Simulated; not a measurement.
# Na₂CdCl₄: crystal structure

Na₂CdCl₄ in the orthorhombic space group Pbam, a = 6.839 Å, b = 11.567 Å and c = 3.844 Å. This is the relaxed structure, by LDA.

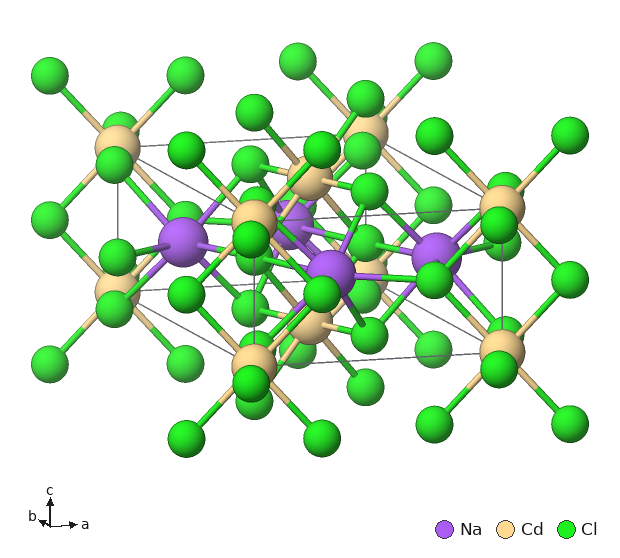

The frame is the conventional cell. Atoms beyond the cell are drawn where they complete the neighbours of those inside.

**How many Cl atoms surround each Na, and how far away?** Seven Cl, six at 2.74–2.85 Å and one at 3.34 Å.

**How many Cl atoms surround each Cd, and how are they arranged?** Six Cl, at the corners of an octahedron, 2.54–2.62 Å away.

The structure is taken as given: this run doesn't tell whether it is the form that the compound takes at room conditions.

The run (cell relaxation, LDA, Na2CdCl4, 14 atoms, k-mesh 4×3×7, cutoff 420 eV) took 99 s on 1 thread of AMD EPYC 7R43 (Zen 3), shared host.
